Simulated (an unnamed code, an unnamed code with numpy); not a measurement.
## ThSO: pressure against V/V0, fitted and tested on a withheld row

System: ThSO, 2 Th, 2 S and 2 O in the cell, space group P4/nmm. Cell as run: a = 3.963, b = 3.963, c = 6.746 Å, angles 90.0, 90.0, 90.0°, 6 atoms. From the study “ThSO: band edges against volume”.

Method: DFT PBEsol, scalar-relativistic, plane waves, PAW (unnamed code). Settings shared by all rows: cutoff 420 eV, 8×8×4 k-mesh, Gaussian occupations. A parabola through the 4 points from -6.0 to 4.8 GPa with the conduction minimum at Γ gives a gap of 0.91 eV and a slope of -26 meV/GPa at zero pressure. Semilocal functionals usually give gaps that are too small, and light masses that are too light along with them. Spin–orbit coupling is left out, which can shift and split bands of the heavier elements.

Results; the value marked ? is withheld:

```tsv
V/V0	pressure (GPa)
0.95	4.77
0.975	0.65
1	-2.95
1.025	?
1.05	-8.63
```

Q: Fit the rows given and predict the pressure at V/V0 = 1.025.

**Law.** The bulk modulus is B = −dP/d ln V, and it changes with volume, so the pressure is fitted as a parabola in u = ln(V/1). In symbols, P = c0 + c1 u + c2 u², with pressure in GPa.

**Fit.** Least squares on 4 rows gives c0 = -2.944, c1 = -133.079 and c2 = 338.575.

```tsv
V/V0	u	computed	fit	computed − fit
0.95	-0.051293	4.77	4.773	-0.003
0.975	-0.025318	0.65	0.642	0.008
1	0	-2.95	-2.944	-0.006
1.05	0.04879	-8.63	-8.631	0.001
```

At V = 1, where u = 0, the slope gives B = −dP/d ln V = 133 GPa. The fit crosses zero pressure at u = -0.021, V = 0.9792.

**Prediction.** At V/V0 = 1.025, u = 0.024693, so the law predicts -6.024 GPa. The computed value is -6.02 GPa, within one unit of its last digit of the prediction. The row lies between fitted rows, so this is an interpolation.

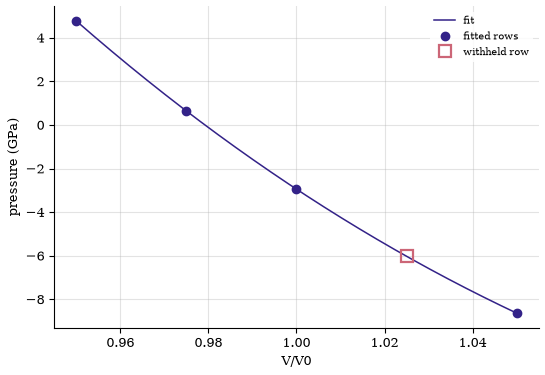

The rows, the fitted law and the withheld row.

Measured cost of this study's runs, whether or not they are used above (unnamed code, PBEsol, ThSO, 6 atoms, cutoff 420 eV), all on 4 threads of Arm Neoverse V1, shared host:

| run | k-mesh | dense mesh | runs | wall time |
| --- | --- | --- | --- | --- |
| SCF | 4×4×4 | – | 1 | 1.4 s |
| relaxation of atoms | 8×8×4 | – | 1 | 15 s |
| SCF, dense-mesh levels and bands, from a saved state | 8×8×4 | 10×10×6 | 5 | 6.3 to 7.1 s each |
| SCF and states at listed k-points, from a saved state | 8×8×4 | – | 5 | 5.9 to 6.6 s each |
| cell relaxation | 8×8×4 | – | 4 | 18 to 25 s each |

Each time is that of one step. Some steps read the files of earlier runs, which need not all be listed here.

[Launcher and loader lines and one remark on files are left out of these logs.]

[Logs are printed without paths, hosts, clocks, repeated set-up lines and the standing remarks that a program may print on its own settings, such as how far it seeks lower states.]

[Hosts, paths, dates, database ids (printed as entryN), source tags and the programs' standing remarks are cut or masked in the printed files.]
